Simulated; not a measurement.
# Charge state +2 of Zn_i (4-fold void) in ZnS (F-43m), part 2 of 2

Wanted: the geometry of Zn_i (4-fold void) at charge +2 in ZnS (F-43m), and the states that it brings. We take a cell of 54 host atoms with 1 Zn put in.

Plane-wave PAW DFT, r2SCAN; relaxation and single points of a defect supercell at fixed charge in a uniform background.

So far: The structure; Geometry, r2SCAN.

## 3. Single point

Level of this step: plane-wave PAW DFT, r2SCAN; single point of a charged defect supercell on the structure relaxed with r2SCAN; PAW set soft_1.

Defect states can disperse in a cell of this size, so the energy is taken again at a 2×2×2 shifted mesh, on the relaxed structure. This run also reports how far each state near the gap is spread.

The sampling is now a 2×2×2 shifted mesh.

qp2.point/input.yaml reads:

```yaml
crystal:
  checkpoint: "../qp2.relax.run"
  host: checkpoint
total_charge: 2
basis:
  ecutwfc: 500
  xc_grid: 2
hamiltonian:
  xc: r2scan
  pseudopotentials: { kind: paw, paw: { folder: soft_1 } }
kpoints:
  mp_grid: { grid: [2, 2, 2], shift: [0.5, 0.5, 0.5] }
scf:
  occupations: { method: fermi_dirac, width: 0.01 }
  max_iter: 60
output:
  forces: true
  eigenvalues: true
  charged_corrections:
    epsilon: 6.09
    static_epsilon: 9.21
    defect_position: [0.083333, 0.75, 0.75]
  eigenstates: { localisation: true }
  populations: true
  band_densities: [{ bands: [v1, v1] }, { bands: [c1, c1] }]
  write_density: true
  write_potential: true
  volumetric_format: npy
checkpoint:
  read: "../qp2.relax.run"
  write: "../qp2.point.run"
  compress: false
  write_wavefunctions: false
  write_every: 100000
```

Run with:

```console
dft run input.yaml --threads 8 --pin off --max-ram 15073MiB --backend cpu --events-out ev --progress --plain --runs-dir out
```

Numbers of over 12 decimals in the logs are rounded to 6 here.

Output:

```text
[...]
crystal.checkpoint: the structure is that of <dir>, a `relax` run, at its step 6: its result, under r2scan at a charge of 2 e; 55 atoms read, 0 with a starting moment; crystal.structure_sha256 for this input is
[...]
Crystal: 55 atoms, lattice volume = 1057.178 Å³
Basis set: ecut = 500 eV, 26813 PW (Γ), exchange–correlation on 180×180×180 points (8 copies of the dense FFT grid, shifted against one another)
Bands: 303, of which v1, the nominal top of the filled ones, is band 248 counted from 1 (247 counted from 0)
Symmetry: 1 space group operations
[...]
k-points: 4 of 8 (time reversal used)
[...]
Stability of the state it starts from, as read at its close in the unpolarized treatment: not read negative (Ritz values of 1 − χ₀K, real part plus size of imaginary part, from 1.0 to 1.1, by its mixing steps under no symmetry)
[...]
SCF iter   8: F=-117640.956266 eV  HF=-117640.956266 eV  |F-HF|=2.92e-8  |Δ(HF+E_count)|=   1.45e-6  Δρ=2.34e-6  dr2=3.97e-8  dr2_τ=2.61e-9  ethr=2.02e-11  ⟨swp⟩=18.2  Hψ=13546  notcnv=0
SCF 1 converged in 8 iterations: F = -117640.956266 eV  dr2 = 3.97e-8
[...]
SCF converged after 8 iterations
Free energy (F): -117640.956266 eV
[...]
Internal energy: -117640.956266 eV  (E = F + TS)
E sigma→0 (E₀):  -117640.956266 eV
Fermi energy:    6.844664 eV
[...]
--- Forces (eV/Å), atoms counted from 1 ---
  atom   1  Zn     0.01643717     0.02429595     0.02237647
  atom   2  S     -0.02227903    -0.03079382    -0.02628070
  [... 2 atoms left out ...]
  atom   5  Zn     0.02458026     0.01460871     0.02981263
  [... 4 atoms left out ...]
  atom  10  S     -0.07751830    -0.00947679    -0.01194246
  [... 2 atoms left out ...]
  atom  13  Zn     0.02523384     0.03103511     0.01314872
  [... 2 atoms left out ...]
  atom  16  S     -0.04947211    -0.04080587     0.01977656
  atom  17  Zn     0.01702998     0.01979248     0.01932012
  [... 17 atoms left out ...]
  atom  35  Zn     0.01722352     0.02818014     0.02904623
  [... 12 atoms left out ...]
  atom  48  S     -0.01009036    -0.01219946    -0.07113061
  [... 3 atoms left out ...]
  atom  52  S     -0.00740856    -0.07119928    -0.01398984
  [... 1 atom left out ...]
  atom  54  S      0.02023492    -0.04898231    -0.04714036
  atom  55  Zn     0.00173649    -0.00196118    -0.00502711
  max |Σ_I F_I| component: 5.26e-4 eV/Å
--- Charged-cell corrections in eV (Makov–Payne, q = +2.000 e, ε = 6.090 of the electrons, 9.210 with the ions) ---
[...]
E_corr1          = +1.340772  (monopole, q²α_M/2εL)
  F Makov-Payne    = n/a  (the rows are of the electrons' constant alone; dft place-levels tells what screens the charge)
[...]
--- Band table (eV) ---
[...]
[... further k-points left out ...]
--- Löwdin populations: 55 sites ---
  site symbol       q [e]
     0     Zn     10.6705
     1      S      7.1110
  [... 2 atoms left out ...]
     4     Zn     10.6864
  [... 4 atoms left out ...]
     9      S      7.1084
  [... 2 atoms left out ...]
    12     Zn     10.6864
  [... 2 atoms left out ...]
    15      S      7.1078
    16     Zn     10.6875
  [... 17 atoms left out ...]
    34     Zn     10.6868
  [... 12 atoms left out ...]
    47      S      7.1080
  [... 3 atoms left out ...]
    51      S      7.1081
  [... 1 atom left out ...]
    53      S      7.1075
    54     Zn     10.7289
  spilling = 0.010509 (of n_electrons = 496.000000)
--- Band densities, each state counted as filled ---
  window                                       electrons  max residual (eV)  cut levels
  bands: [v1, v1]                               2.000000             2.4e-9           1
  bands: [c1, c1]                               2.000000             1.7e-4           0
```

Run time: 80 s. Hardware: 8 threads of Arm Neoverse V2, shared host; peak memory 7.3 GiB.

Under r2SCAN at a 2×2×2 shifted mesh the largest force component on this structure is 0.08 eV/Å.

States next to the filling edge at the first k-point, on the run's own zero (eigenstates.tsv). The participation number counts the atoms that a state is spread over, of 55; bands count from 0.

| spin | band | energy (eV) | occupation | participation | largest share on | share |
| --- | --- | --- | --- | --- | --- | --- |
| both | 242 | 5.135 | 2.00 | 33.6 | S30 | 0.04 |
| both | 243 | 5.234 | 2.00 | 32.9 | S20 | 0.08 |
| both | 244 | 5.301 | 2.00 | 39.6 | S22 | 0.05 |
| both | 245 | 5.301 | 2.00 | 39.5 | S38 | 0.05 |
| both | 246 | 5.725 | 2.00 | 36.3 | S20 | 0.06 |
| both | 247 | 5.725 | 2.00 | 36.3 | S20 | 0.06 |
| both | 248 | 7.957 | 0.00 | 8.8 | Zn55 | 0.30 |
| both | 249 | 9.035 | 0.00 | 39.2 | Zn35 | 0.06 |
| both | 250 | 9.413 | 0.00 | 34.6 | Zn55 | 0.06 |
| both | 251 | 9.725 | 0.00 | 36.4 | Zn17 | 0.06 |
| both | 252 | 9.751 | 0.00 | 29.0 | Zn55 | 0.07 |

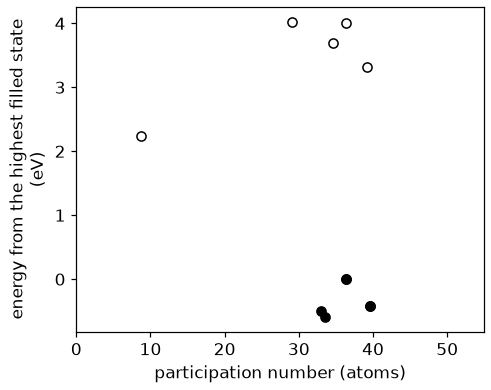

States next to the filling edge at the first k-point: energy against spread. Filled marks are occupied, open marks empty.

Under r2SCAN at the first k-point of a 2×2×2 shifted mesh, the highest filled state is spread over 36 of 55 atoms, and the lowest empty one, 2.23 eV above it, is spread over 9 of 55 atoms.

Valence electrons by atom (Löwdin), nearest atoms first, with the excess over far atoms of the same element, which can also hold differences between inequivalent host sites (the log counts sites from 0):

| atom | distance from the centre (Å) | electrons | excess |
| --- | --- | --- | --- |
| Zn55 | 0.03 | 10.729 | 0.064 |
| Zn5 | 2.54 | 10.686 | 0.021 |
| Zn35 | 2.56 | 10.687 | 0.022 |
| Zn13 | 2.56 | 10.686 | 0.021 |
| Zn17 | 2.59 | 10.688 | 0.022 |
| S52 | 2.63 | 7.108 | -0.001 |
| S10 | 2.64 | 7.108 | 0.000 |
| S16 | 2.64 | 7.108 | -0.001 |

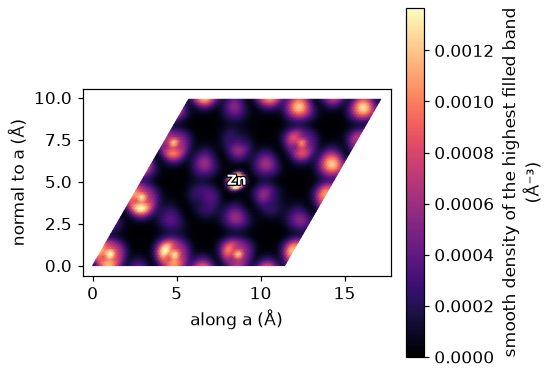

Smooth density of the highest filled band in the ac plane at fractional y = 0.750, through the centre, with atoms of Zn within 0.45 Å of it.

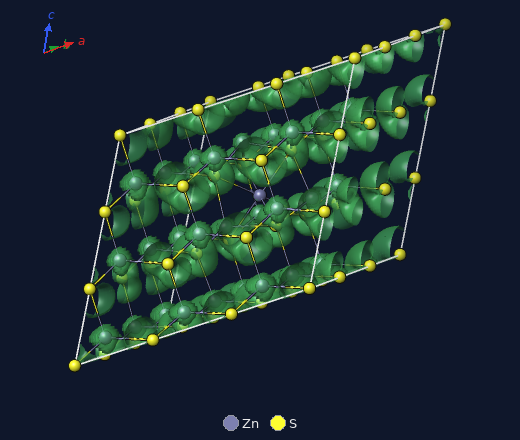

Surface of smooth density of the highest filled band = 0.0038 Å⁻³, which holds about 70 % of the integral of its size. Bonds to atoms that aren't drawn are left out.

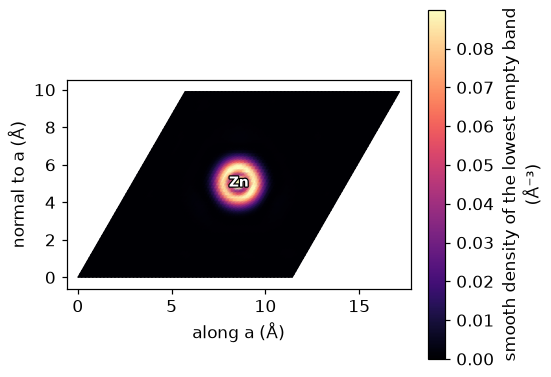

Smooth density of the lowest empty band in the ac plane at fractional y = 0.750, through the centre, with atoms of Zn within 0.45 Å of it.

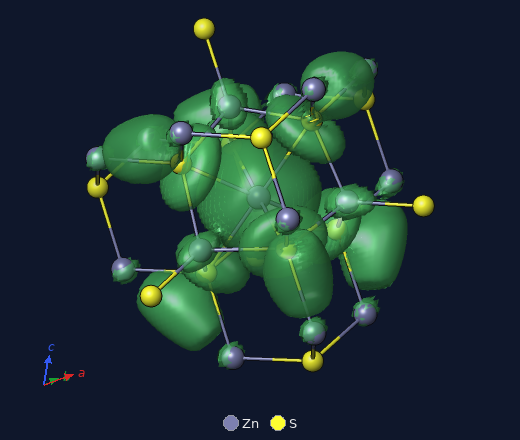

Surface of smooth density of the lowest empty band = 0.0055 Å⁻³, which holds about 70 % of the integral of its size. Atoms within 5.5 Å of the centre are drawn.

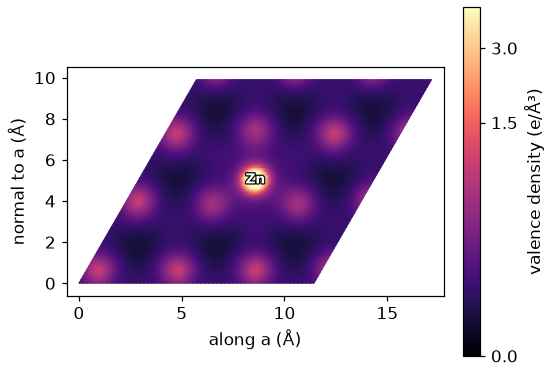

Valence density in the ac plane at fractional y = 0.750, through the centre, with atoms of Zn within 0.45 Å of it. It is the smooth field of the valence electrons, not physical close to the nuclei. The colour scale is stretched toward low values.

From the caveats of place-levels on the r2SCAN run of this state at a 2×2×2 shifted mesh, each cut to its opening words:

- charge +2: it parts from the run at its places by a charge that spreads by about 1.8 Å along one vector (1.6 Å or more is wide), by its potential at epsilon 6.09, taken [...]
- charge +2: its alignment with the host at atomic sites is doubtful: the mean over the far sites moves by -0.0573 eV from their farther parts to their nearer, more than [...]

## 4. What came out

```json
{"charge": "+2", "total moment": "none, the run has no spin polarisation", "energy gained in the first finished relaxation of this state as set up": "1.70 eV, from the start as set up", "largest displacement from the places given at the start": "0.25 Å", "neighbours of Zn55": "Zn 2.56, Zn 2.56, Zn 2.56, Zn 2.57, S 2.62, S 2.63, S 2.63, S 2.66, S 2.66, S 2.67 Å", "highest filled state at the first k-point": "spread over 36 of 55 atoms", "lowest empty state at the first k-point": "2.23 eV above it, spread over 9 of 55 atoms"}
```

**Reading.** At charge +2 the cell relaxes by 1.70 eV from its start (a figure that depends in part on that start) in its first finished relaxation; after the last one (r2SCAN) atoms stand up to 0.25 Å from the places given at the start; at the first k-point the highest filled state is spread over 36 of 55 atoms and the lowest empty one lies 2.23 eV above it. place-levels (r2SCAN) holds charge +2 at 0 μB, and puts (+2/+1) at 1.57 eV above the valence top, with a gap of 2.70 eV. The energy fell by 1.704 eV from the randomly displaced start; against the sites as typed, Zn17 ends farthest off, by 0.25 Å, once the mean shift is taken out. Against a neutral run at the same places, place-levels reads the difference in charge as wide (1.76 Å where it is widest against the cell, wide from 1.62 Å); the carrier so read can be that of either run. What this leaves open: r2SCAN makes the gap too small and tends to spread out bound carriers.

[Logs are printed without paths, hosts, clocks, repeated set-up lines and the standing remarks that a program may print on its own settings, such as how far it seeks lower states.]

[Hosts, paths, dates, database ids (printed as entryN), source tags and the programs' standing remarks are cut or masked in the printed files.]

[A defect's name tells the site on which it was built; relaxed atoms can leave that site.]

[For some hosts the program warned that the k-mesh of the response run may be too coarse for force constants and the static dielectric constant; such warnings are not shown here.]
